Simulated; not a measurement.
# Si₂PH+ (doublet): correlated methods under varied settings

Aim: run Si₂PH+ (doublet) at one geometry under a spread of methods and options, and see what each costs and gives.

Program: an electronic-structure code, Gaussian basis. Level of theory: the settings change from run to run. These are calculated values, not measurements.

18 further runs of the same task are left out: 7 that didn't finish, 11 set aside as unsound or not needed.

## (1) What is computed

The geometry is a PBE0/def2-TZVP stationary point (not a proven minimum) of the parent state, kept for this charge and spin.

4 atoms, charge 1, spin multiplicity 2.

Atoms are counted from 1 here; the program's logs count them from 0.

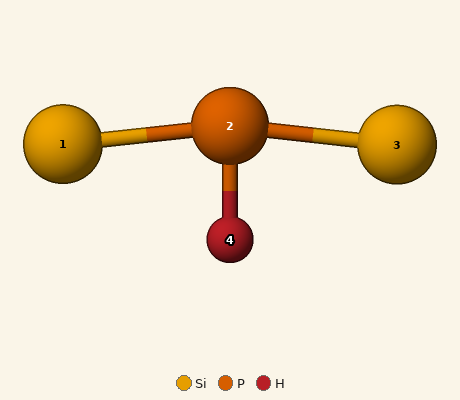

The structure; silicon amber, phosphorus orange, hydrogen red; atoms are numbered from 1 in the order of the file.

## (2) BCCD on ROHF/cc-pVDZ

Contents of in.yaml:

```yaml
crystal:
  periodic: [false, false, false]
  atoms:
    - {symbol: Si, position_ang: [0.000000, 0.068696, 2.125663]}
    - {symbol: P, position_ang: [0.000000, -0.166364, 0.000000]}
    - {symbol: Si, position_ang: [0.000000, 0.068696, -2.125663]}
    - {symbol: H, position_ang: [-0.000001, 1.283999, 0.000000]}
basis:
  gaussian: {orbitals: cc-pVDZ}
total_charge: 1
magnetization: {spin_polarized: false, initial_magnetization: 1}
correlation: {method: bccd, electrons: outside_noble_gas}
scf: {omitted_lower_state_checks: [cluster_reference]}
```

On the command line:

```bash
> dft run in.yaml --threads 1 --pin off --events-out ev --progress --plain --max-ram 2393MiB
```

Output (excerpt; [...] marks lines left out):

```text
Functional definition: HF
  name "HF"
  cite "Fock, Z. Phys. 61, 126 (1930) doi:10.1007/BF01340294"
  parent pbe
[...]
606 factors; integrals over basis functions are off by at most 1.4e-3 eV
[...]
mean field -25001.85814975 eV, -918.8013401350 hartree, gradient 2.9e-6 eV, S^2 0.750000; 15 other end points of the search recorded, 0 dependent functions left out
15 core orbitals not correlated: weight in the atoms' cores, before any rotation towards them, 1.000 or more for the frozen orbitals, at most 0.000 for the correlated occupied ones
reference -25001.85814975 eV, -918.8013401350 hartree; 7, 6 occupied and 37, 38 virtual orbitals, 606 factors
second order -6.97271774 eV of doubles, -0.09877265 eV of singles
cycle   1  -7.80768275 eV  change   -7.3e-1 eV  update   1.2e-1
[...]
cycle  14  -8.29375704 eV  change    9.5e-6 eV  update   1.4e-5
Total energy: -25010.15190679 eV, -919.1061300846 hartree
Checks for a lower state left out: cluster_reference
```

Run time: 7 s. Hardware: 1 thread of Arm Neoverse V1, shared host.

From the report: correlation -8.2938 eV; largest double amplitude 0.10.

## (3) MP2 on UHF/6-31G

Contents of in.yaml:

```yaml
crystal:
  periodic: [false, false, false]
  atoms:
    - {symbol: Si, position_ang: [0.000000, 0.068696, 2.125663]}
    - {symbol: P, position_ang: [0.000000, -0.166364, 0.000000]}
    - {symbol: Si, position_ang: [0.000000, 0.068696, -2.125663]}
    - {symbol: H, position_ang: [-0.000001, 1.283999, 0.000000]}
basis:
  gaussian: {orbitals: 6-31G}
total_charge: 1
magnetization: {spin_polarized: true, initial_magnetization: 1}
hamiltonian: {pseudopotentials: {relativity: none}}
correlation: {method: mp2, electrons: outside_noble_gas}
```

Same command.

Output (excerpt; [...] marks lines left out):

```text
Functional definition: HF
  name "HF"
  cite "Fock, Z. Phys. 61, 126 (1930) doi:10.1007/BF01340294"
  parent pbe
[...]
452 factors; integrals over basis functions are off by at most 2.6e-4 eV
[...]
mean field -24998.65529693 eV, -918.6836374649 hartree, gradient 1.8e-6 eV, S^2 1.001067; 11 other end points of the search recorded, 0 dependent functions left out
15 core orbitals not correlated: weight in the atoms' cores, before any rotation towards them, 1.000 or more for the frozen orbitals, at most 0.000 for the correlated occupied ones
reference -24998.65529693 eV, -918.6836374649 hartree; 7, 6 occupied and 19, 20 virtual orbitals, 452 factors
second order -3.17480658 eV of doubles, -0.00000000 eV of singles
Total energy: -25001.83010351 eV, -918.8003094549 hartree
```

Wall time 1.8 s (1 thread of Arm Neoverse V1, shared host).

From the report: ⟨S²⟩ of the determinant 1.001 (pure doublet: 0.75).

## (4) CISD/6-31G*

Contents of in.yaml:

```yaml
crystal:
  periodic: [false, false, false]
  atoms:
    - {symbol: Si, position_ang: [0.000000, 0.068696, 2.125663]}
    - {symbol: P, position_ang: [0.000000, -0.166364, 0.000000]}
    - {symbol: Si, position_ang: [0.000000, 0.068696, -2.125663]}
    - {symbol: H, position_ang: [-0.000001, 1.283999, 0.000000]}
basis:
  gaussian: {orbitals: "6-31G*"}
total_charge: 1
magnetization: {spin_polarized: false, initial_magnetization: 1}
correlation: {active_space: {ras: {orbitals: [6, 1, 37], electrons: 13, max_holes: 2, max_particles: 2}, fixed_orbitals: true}}
accuracy: high
output: {forces: true}
```

Same command.

Output (excerpt; [...] marks lines left out):

```text
Functional definition: HF
  name "HF"
  cite "Fock, Z. Phys. 61, 126 (1930) doi:10.1007/BF01340294"
  parent pbe
[...]
1098 factors; integrals over basis functions are off by at most 4.1e-9 eV
[...]
mean field -25000.23807093 eV, -918.7418033367 hartree, gradient 1.7e-8 eV, S^2 0.750000; 15 other end points of the search recorded, 0 dependent functions left out
reference -25000.23807093 eV, -918.7418033367 hartree; 22, 21 occupied and 37, 38 virtual orbitals, 1098 factors
state -25006.94691332 eV, -918.9883487472 hartree
[...]
WARN: the results are in doubt because the forces break the atoms' symmetry
Total energy: -25006.94691332 eV, -918.9883487472 hartree
Atom 0 at     0.000000     0.068696     2.125663 Å, force     0.000000    -0.092176     1.174788 eV/Å
Atom 1 at     0.000000    -0.166364     0.000000 Å, force    -0.000000     0.476716    -0.542522 eV/Å
Atom 2 at     0.000000     0.068696    -2.125663 Å, force     0.000000    -0.139113    -0.609430 eV/Å
Atom 3 at    -0.000001     1.283999     0.000000 Å, force     0.000000    -0.245427    -0.022836 eV/Å
Dipole moment:    -0.000000     0.023411    -0.044733 e Å
In doubt: the forces break the atoms' symmetry
```

Wall time 20 s (1 thread of Arm Neoverse V1, shared host).

From the report: 68,047 determinants. The program marks this result as in doubt; its last lines say why.

## (5) MP2 on ROHF/cc-pVDZ

Contents of in.yaml:

```yaml
crystal:
  periodic: [false, false, false]
  atoms:
    - {symbol: Si, position_ang: [0.000000, 0.068696, 2.125663]}
    - {symbol: P, position_ang: [0.000000, -0.166364, 0.000000]}
    - {symbol: Si, position_ang: [0.000000, 0.068696, -2.125663]}
    - {symbol: H, position_ang: [-0.000001, 1.283999, 0.000000]}
basis:
  gaussian: {orbitals: cc-pVDZ}
total_charge: 1
magnetization: {spin_polarized: false, initial_magnetization: 1}
correlation: {method: mp2, electrons: outside_noble_gas}
```

Launched as before.

Output (excerpt; [...] marks lines left out):

```text
Functional definition: HF
  name "HF"
  cite "Fock, Z. Phys. 61, 126 (1930) doi:10.1007/BF01340294"
  parent pbe
[...]
606 factors; integrals over basis functions are off by at most 1.4e-3 eV
[...]
mean field -25001.85814975 eV, -918.8013401350 hartree, gradient 2.9e-6 eV, S^2 0.750000; 15 other end points of the search recorded, 0 dependent functions left out
[...]
15 core orbitals not correlated: weight in the atoms' cores, before any rotation towards them, 1.000 or more for the frozen orbitals, at most 0.000 for the correlated occupied ones
reference -25001.85814975 eV, -918.8013401350 hartree; 7, 6 occupied and 37, 38 virtual orbitals, 606 factors
second order -6.97271774 eV of doubles, -0.09877265 eV of singles
Total energy: -25008.92964013 eV, -919.0612126135 hartree
```

Run time: 9 s. Hardware: 1 thread of Arm Neoverse V1, shared host.

## (6) BCCD on ROHF/6-31G

Changes to in.yaml since step 5:

```diff
@@ -8,5 +8,6 @@
 basis:
-  gaussian: {orbitals: cc-pVDZ}
+  gaussian: {orbitals: 6-31G}
 total_charge: 1
 magnetization: {spin_polarized: false, initial_magnetization: 1}
-correlation: {method: mp2, electrons: outside_noble_gas}
+correlation: {method: bccd, electrons: outside_noble_gas, diis_vectors: 2}
+output: {forces: true}
```

Same command.

Output (excerpt; [...] marks lines left out):

```text
Functional definition: HF
  name "HF"
  cite "Fock, Z. Phys. 61, 126 (1930) doi:10.1007/BF01340294"
  parent pbe
[...]
452 factors; integrals over basis functions are off by at most 2.6e-4 eV
[...]
mean field -24998.26161730 eV, -918.6691700056 hartree, gradient 1.5e-8 eV, S^2 0.750000; 17 other end points of the search recorded, 0 dependent functions left out
[...]
determinant -24998.26161730 eV, -918.6691700056 hartree, with singles and doubles -25002.92596472 eV, -918.8405816115 hartree
determinant -24998.25742698 eV, -918.6690160141 hartree, with singles and doubles -25002.68900691 eV, -918.8318735728 hartree
determinant -24998.20919099 eV, -918.6672433743 hartree, with singles and doubles -25002.93922468 eV, -918.8410689061 hartree
determinant -24997.96401211 eV, -918.6582332164 hartree, with singles and doubles -25002.76239724 eV, -918.8345706175 hartree
[...]
15 core orbitals not correlated: weight in the atoms' cores, before any rotation towards them, 1.000 or more for the frozen orbitals, at most 0.000 for the correlated occupied ones
reference -24998.20919099 eV, -918.6672433743 hartree; 7, 6 occupied and 19, 20 virtual orbitals, 452 factors
second order -3.70239807 eV of doubles, -0.11717871 eV of singles
cycle   1  -4.73308863 eV  change   -3.6e-3 eV  update   1.2e-2
[...]
cycle  16  -4.72898931 eV  change   -1.7e-8 eV  update   1.3e-6
WARN: these amplitudes may be one of several solutions (largest doubles amplitude 0.14, level shift 0.87 eV)
[...]
Total energy: -25002.93818030 eV, -918.8410305260 hartree
Atom 0 at     0.000000     0.068696     2.125663 Å, force     0.000000    -0.058667     3.037582 eV/Å
Atom 1 at     0.000000    -0.166364     0.000000 Å, force     0.000000    -0.548945    -0.000000 eV/Å
Atom 2 at     0.000000     0.068696    -2.125663 Å, force     0.000000    -0.058667    -3.037582 eV/Å
Atom 3 at    -0.000001     1.283999     0.000000 Å, force    -0.000001     0.666280    -0.000000 eV/Å
Dipole moment:    -0.000000     0.052706     0.000000 e Å
```

Run time: 9 s. Hardware: 1 thread of Arm Neoverse V1, shared host.

From the report: correlation -4.7290 eV; largest double amplitude 0.14. The report flags that the cluster equations may have other roots.

## (7) CCSD on ROHF/cc-pVDZ

Changes to in.yaml since step 6:

```diff
@@ -8,6 +8,6 @@
 basis:
-  gaussian: {orbitals: 6-31G}
+  gaussian: {orbitals: cc-pVDZ}
 total_charge: 1
 magnetization: {spin_polarized: false, initial_magnetization: 1}
-correlation: {method: bccd, electrons: outside_noble_gas, diis_vectors: 2}
-output: {forces: true}
+correlation: {method: ccsd, electrons: valence, diis_vectors: 12}
+scf: {omitted_lower_state_checks: [cluster_reference]}
```

Same command.

Output (excerpt; [...] marks lines left out):

```text
Functional definition: HF
  name "HF"
  cite "Fock, Z. Phys. 61, 126 (1930) doi:10.1007/BF01340294"
  parent pbe
[...]
606 factors; integrals over basis functions are off by at most 1.4e-3 eV
[...]
mean field -25001.85814975 eV, -918.8013401350 hartree, gradient 2.9e-6 eV, S^2 0.750000; 15 other end points of the search recorded, 0 dependent functions left out
15 core orbitals not correlated: weight in the atoms' cores, before any rotation towards them, 1.000 or more for the frozen orbitals, at most 0.000 for the correlated occupied ones
reference -25001.85814975 eV, -918.8013401350 hartree; 7, 6 occupied and 37, 38 virtual orbitals, 606 factors
second order -6.97271774 eV of doubles, -0.09877265 eV of singles
cycle   1  -7.74912051 eV  change   -6.7e-1 eV  update   1.2e-1
[...]
cycle  13  -8.29078167 eV  change    1.3e-6 eV  update   1.4e-5
Total energy: -25010.14893141 eV, -919.1060207416 hartree
Checks for a lower state left out: cluster_reference
```

Run time: 6.5 s. Hardware: 1 thread of Arm Neoverse V1, shared host.

From the report: correlation -8.2908 eV; T1 0.050; largest double amplitude 0.11.

## (8) HF/cc-pVDZ

Changes to in.yaml since step 7:

```diff
@@ -10,4 +10,4 @@
 total_charge: 1
-magnetization: {spin_polarized: false, initial_magnetization: 1}
-correlation: {method: ccsd, electrons: valence, diis_vectors: 12}
-scf: {omitted_lower_state_checks: [cluster_reference]}
+magnetization: {spin_polarized: true, initial_magnetization: 1}
+hamiltonian: {xc: hf}
+output: {forces: true, orbitals: {seedname: orbitals}}
```

Same command.

Output (excerpt; [...] marks lines left out):

```text
Functional definition: HF
  name "HF"
  cite "Fock, Z. Phys. 61, 126 (1930) doi:10.1007/BF01340294"
  parent pbe
[...]
606 factors; integrals over basis functions are off by at most 1.4e-3 eV
[...]
mean field -25002.33063895 eV, -918.8187037929 hartree, gradient 7.9e-6 eV, S^2 1.019691; 4 other end points of the search recorded, 0 dependent functions left out
[...]
reference -25002.33063895 eV, -918.8187037929 hartree; 22, 21 occupied and 37, 38 virtual orbitals, 606 factors
Total energy: -25002.33063895 eV, -918.8187037929 hartree
Atom 0 at     0.000000     0.068696     2.125663 Å, force     0.000000    -0.044024     1.621392 eV/Å
Atom 1 at     0.000000    -0.166364     0.000000 Å, force    -0.000000     0.275030     0.000000 eV/Å
Atom 2 at     0.000000     0.068696    -2.125663 Å, force     0.000000    -0.044024    -1.621392 eV/Å
Atom 3 at    -0.000001     1.283999     0.000000 Å, force     0.000000    -0.186981     0.000000 eV/Å
Dipole moment:     0.000000    -0.002841     0.000000 e Å
```

Wall time 4.7 s (1 thread of Arm Neoverse V1, shared host).

From the report: ⟨S²⟩ of the determinant 1.020 (pure doublet: 0.75).

## (9) BCCD on ROHF/STO-3G

Changes to in.yaml since step 8:

```diff
@@ -8,6 +8,6 @@
 basis:
-  gaussian: {orbitals: cc-pVDZ}
+  gaussian: {orbitals: STO-3G}
 total_charge: 1
-magnetization: {spin_polarized: true, initial_magnetization: 1}
-hamiltonian: {xc: hf}
-output: {forces: true, orbitals: {seedname: orbitals}}
+magnetization: {spin_polarized: false, initial_magnetization: 1}
+correlation: {method: bccd, electrons: valence}
+output: {forces: true}
```

Same command.

Output (excerpt; [...] marks lines left out):

```text
Functional definition: HF
  name "HF"
  cite "Fock, Z. Phys. 61, 126 (1930) doi:10.1007/BF01340294"
  parent pbe
[...]
300 factors; integrals over basis functions are off by at most 2.3e-5 eV
[...]
mean field -24718.63953949 eV, -908.3932481806 hartree, gradient 1.1e-6 eV, S^2 0.750000; 17 other end points of the search recorded, 0 dependent functions left out
[...]
determinant -24718.63953949 eV, -908.3932481806 hartree, with singles and doubles -24722.86301039 eV, -908.5484578733 hartree
determinant -24718.61447349 eV, -908.3923270221 hartree, with singles and doubles -24722.38751381 eV, -908.5309836964 hartree
determinant -24718.43064983 eV, -908.3855716271 hartree, with singles and doubles -24722.92858895 eV, -908.5508678411 hartree
determinant -24717.87063383 eV, -908.3649914187 hartree, with singles and doubles -24722.36787039 eV, -908.5302618140 hartree
[...]
15 core orbitals not correlated: weight in the atoms' cores, before any rotation towards them, 0.999 or more for the frozen orbitals, at most 0.000 for the correlated occupied ones
reference -24718.43064983 eV, -908.3855716271 hartree; 7, 6 occupied and 6, 7 virtual orbitals, 300 factors
second order -3.31742575 eV of doubles, -0.21084072 eV of singles
cycle   1  -4.51904853 eV  change   -2.6e-2 eV  update   2.3e-2
[...]
cycle  16  -4.50606625 eV  change    4.4e-7 eV  update   3.2e-7
WARN: these amplitudes may be one of several solutions (largest doubles amplitude 0.21, level shift 3.20 eV)
[...]
Total energy: -24722.93671608 eV, -908.5511665075 hartree
Atom 0 at     0.000000     0.068696     2.125663 Å, force     0.000000    -0.315378     0.802148 eV/Å
Atom 1 at     0.000000    -0.166364     0.000000 Å, force    -0.000001     1.041293    -0.000000 eV/Å
Atom 2 at     0.000000     0.068696    -2.125663 Å, force     0.000000    -0.315378    -0.802148 eV/Å
Atom 3 at    -0.000001     1.283999     0.000000 Å, force     0.000000    -0.410538     0.000000 eV/Å
Dipole moment:    -0.000000     0.008442     0.000000 e Å
```

Wall time 3.7 s (1 thread of Arm Neoverse V1, shared host).

From the report: correlation -4.5061 eV; largest double amplitude 0.21. The report flags that the cluster equations may have other roots.

## (10) MP2 on ROHF/6-31G*

Changes to in.yaml since step 9:

```diff
@@ -8,6 +8,5 @@
 basis:
-  gaussian: {orbitals: STO-3G}
+  gaussian: {orbitals: "6-31G*"}
 total_charge: 1
 magnetization: {spin_polarized: false, initial_magnetization: 1}
-correlation: {method: bccd, electrons: valence}
-output: {forces: true}
+correlation: {method: mp2, electrons: outside_noble_gas}
```

Launched as before.

Output (excerpt; [...] marks lines left out):

```text
Functional definition: HF
  name "HF"
  cite "Fock, Z. Phys. 61, 126 (1930) doi:10.1007/BF01340294"
  parent pbe
[...]
529 factors; integrals over basis functions are off by at most 1.2e-3 eV
[...]
mean field -25000.23799401 eV, -918.7418005098 hartree, gradient 1.8e-6 eV, S^2 0.750000; 15 other end points of the search recorded, 0 dependent functions left out
[...]
15 core orbitals not correlated: weight in the atoms' cores, before any rotation towards them, 1.000 or more for the frozen orbitals, at most 0.000 for the correlated occupied ones
reference -25000.23799401 eV, -918.7418005098 hartree; 7, 6 occupied and 37, 38 virtual orbitals, 529 factors
second order -6.36870118 eV of doubles, -0.08950465 eV of singles
Total energy: -25006.69619984 eV, -918.9791351965 hartree
```

Run time: 7 s. Hardware: 1 thread of Arm Neoverse V1, shared host.

## (11) The runs in one table

 † marks a result that the program doubts.

| level | correlated | functions | energy (eV) | time |
| --- | --- | --- | --- | --- |
| BCCD on ROHF/cc-pVDZ | outside noble gas | 59 | -25010.1519 | 7 s |
| MP2 on UHF/6-31G | outside noble gas | 41 | -25001.8301 | 1.8 s |
| CISD/6-31G* † | outside noble gas | 59 | -25006.9469 | 20 s |
| MP2 on ROHF/cc-pVDZ | outside noble gas | 59 | -25008.9296 | 9 s |
| BCCD on ROHF/6-31G † | outside noble gas | 41 | -25002.9382 | 9 s |
| CCSD on ROHF/cc-pVDZ | valence | 59 | -25010.1489 | 6.5 s |
| HF/cc-pVDZ |  | 59 | -25002.3306 | 4.7 s |
| BCCD on ROHF/STO-3G † | valence | 28 | -24722.9367 | 3.7 s |
| MP2 on ROHF/6-31G* | outside noble gas | 59 | -25006.6962 | 7 s |

## (12) Results

| quantity | value |
| --- | --- |
| runs | 9 |
| quickest | MP2 on UHF/6-31G, 1.8 s |
| slowest | CISD/6-31G* †, 20 s |

What this shows: Total energies in different bases, with other cores or another treatment of relativity can't be set against each other. CISD/6-31G* † took 11 times as long as MP2 on UHF/6-31G; the jobs differ in more than the method.
